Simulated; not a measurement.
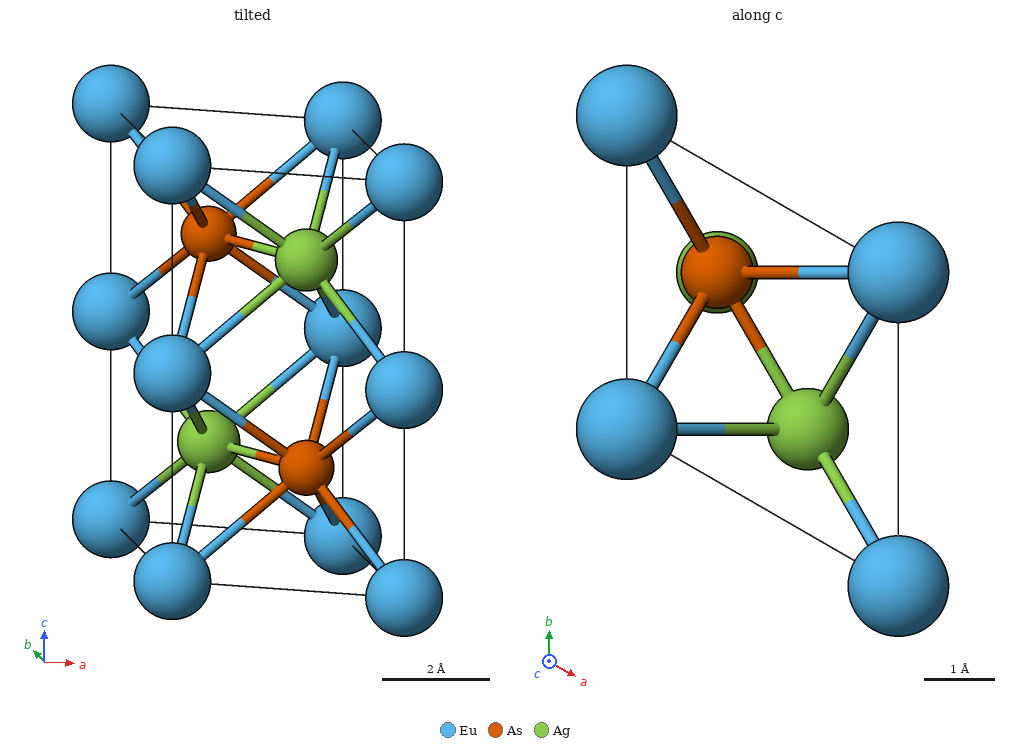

A ball-and-stick rendering, viewed slightly off an axis and along the c axis. The lines enclose the conventional unit cell; boundary atoms appear with their images. Cell: a = 4.52 Å, b = 4.52 Å, c = 8.12 Å, α = 90.00°, β = 90.00°, γ = 120.00°.

The model is a structure as deposited in the Crystallography Open Database, scaled to 100.4 % of the listed volume; its atoms and cell weren't optimised. It went into a calculation with the program.

### Caption:

This is EuAgAs. The atoms follow space group P6_3/mmc (No. 194); the Bravais lattice is primitive hexagonal. It belongs to the family called ZrBeSi type. In the cell are 2 Eu, 2 Ag, 2 As, which makes 2 formula units. Eu bonds to six As and six Ag (about 3.3 Å to As, 3.3 Å to Ag). Each As atom has six Eu and three Ag (about 3.3 Å to Eu, 2.6 Å to Ag) around it. Ag is linked to six Eu and three As (about 3.3 Å to Eu, 2.6 Å to As). The bonds build a three-dimensional framework.

The calculation used an electronic-structure code, DFT, PAW plane waves, r2SCAN, spin-orbit, with a cutoff energy of 500 eV, k-points about 0.32 Å⁻¹ apart, Fermi-Dirac smearing of 0.1 eV, spinor wavefunctions.

### Which atoms carry magnetic moments in this run, and how do they order?

The state reached is ferromagnetic. Sizes: Eu 6.5 μB; net moment 13.9 μB in the run's cell of 6 atoms.

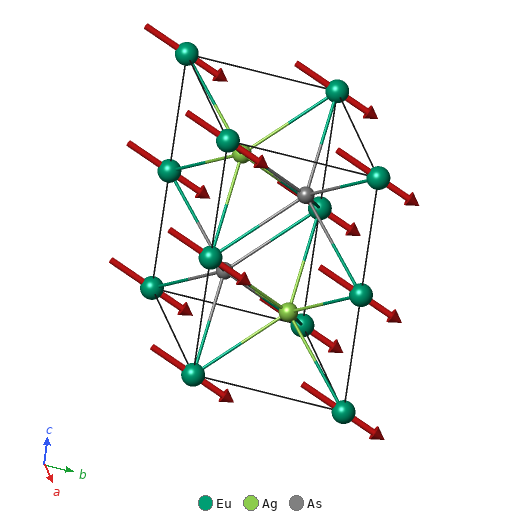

Site moments above 0.25 μB as arrows, small induced ones on non-metal atoms left out (red along the largest or up, blue against, purple across). The run's cell of 6 atoms is drawn, so axes and origin can differ from the first picture.

### Metal or not?

A metal: bands cross the Fermi level.

### State the Bader charges by element.

Eu +1.40 e; Ag -0.27 e; As -1.13 e.

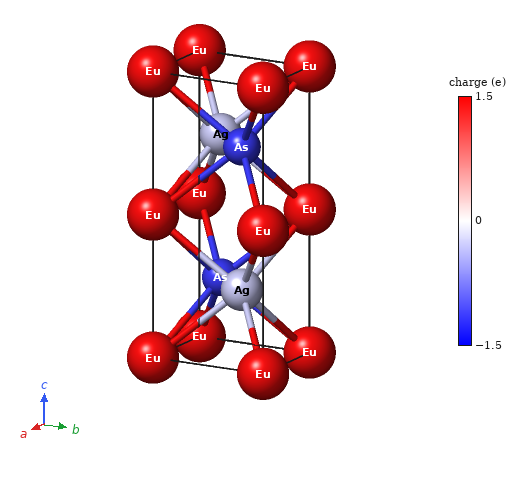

The atoms coloured by those charges. The run's cell of 6 atoms is drawn, so axes and origin can differ from the first picture.

### Can this geometry be taken as optimised?

No. All forces vanish to within 0.01 eV/Å. The pressure is -0.9 GPa, so the cell would contract.

Cost: the run behind this (6 atoms in its input) took 9.5 min (wall time) on 4 threads (processor not recorded). The program was a development build.
